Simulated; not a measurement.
# Formation energy of Br_i in Li₆MgBr₈

A Br interstitial, placed in a void with 7 neighbours (Br_i) in Li₆MgBr₈ (Fm3̄m), in a supercell of 60 atoms. The energies are PBEsol results of an electronic-structure code. Formation energies are given with chemical potentials of the pure elements. For Br this is the Br-rich limit, where the defect costs the least; other conditions shift all charge states alike. Each straight piece belongs to one charge state, whose charge is the slope; dots mark the transition levels.

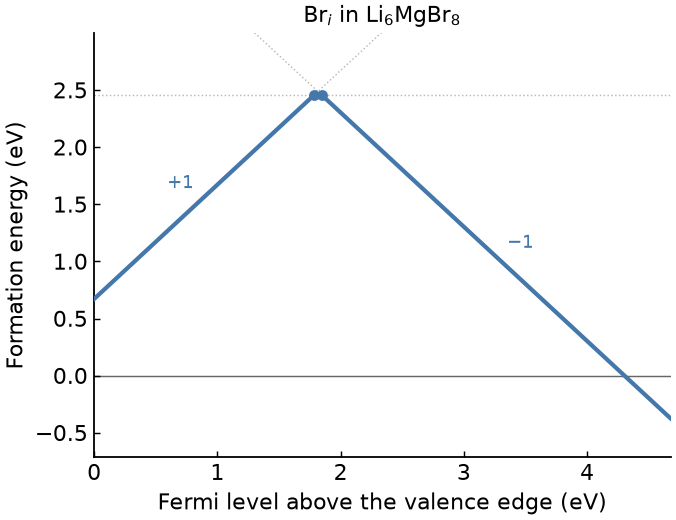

As the Fermi level rises through the gap, the lowest state goes +1 → 0 → −1. The transition levels are ε(+1/0) = 1.78 eV and ε(0/−1) = 1.85 eV, counted from the valence edge. The range of 0 is narrower than the shift that the finite-size corrections give these levels, so it is uncertain. The formation energy is negative above about 4.3 eV; the crystal would take up the defect until the Fermi level leaves that range.

Charge states from +1 to −1 were run. Only this site was run; in some charge states another one may be lower. Charged states carry corrections for the periodic images and the potential's zero, of up to 0.42 eV. PBEsol gives a gap of 4.68 eV, probably less than the measured one, and it can misplace deep levels by an eV or more. Whether Li₆MgBr₈ takes this structure at room conditions isn't tested here.

Unless a measurement is named, the values are calculated.

Wall times in the study that this comes from, which may hold more runs than are used here, all on 4 threads of Arm Neoverse V1, shared host:

| run | level | formula | atoms | charge | k-mesh | cutoff | runs | wall time |
| --- | --- | --- | --- | --- | --- | --- | --- | --- |
| relaxation of atoms | PBEsol | Li24Mg4Br33 | 61 | -1 | 1×1×1 | 420 eV | 1 | 83 s |
| relaxation of atoms | PBEsol, spin-polarised | Li24Mg4Br33 | 61 | 0 | 1×1×1 | 420 eV | 1 | 5.4 min |
| relaxation of atoms | PBEsol | Li24Mg4Br33 | 61 | +1 | 1×1×1 | 420 eV | 1 | 3.1 min |
| relaxation of atoms | PBEsol, spin-polarised | Li24Mg4Br33 | 61 | +1 | 1×1×1 | 420 eV | 1 | 5.3 min |
| relaxation of atoms | PBEsol | Li6MgBr8 | 60 | 0 | 1×1×1 | 420 eV | 1 | 18 s |
| SCF and bands | PBEsol | Li6MgBr8 | 15 | 0 | 5×5×5 | 420 eV | 2 | 22 s each |
| SCF, from a saved state | PBEsol | Li24Mg4Br33 | 61 | -1 | 2×2×2 | 420 eV | 1 | 1.9 min |
| SCF, from a saved state | PBEsol, spin-polarised | Li24Mg4Br33 | 61 | 0 | 2×2×2 | 420 eV | 3 | 3.8 to 5.4 min each |
| SCF and fields at the nuclei, from a saved state | PBEsol, spin-polarised | Li24Mg4Br33 | 61 | 0 | 2×2×2 | 420 eV | 1 | 4.2 min |
| SCF, from a saved state | PBEsol | Li24Mg4Br33 | 61 | +1 | 2×2×2 | 420 eV | 1 | 2.2 min |
| SCF and fields at the nuclei, from a saved state | PBEsol, spin-polarised | Li24Mg4Br33 | 61 | +1 | 2×2×2 | 420 eV | 1 | 4.2 min |
| SCF | PBEsol | Li6MgBr8 | 60 | 0 | 2×2×2 | 420 eV | 1 | 16 s |
| place-levels (post-processing) | PBEsol | Li24Mg4Br33 | 61 | 0 | – | – | 1 | 0.56 s |

Each time is that of one step. Some steps read the files of earlier runs, which need not all be listed here.
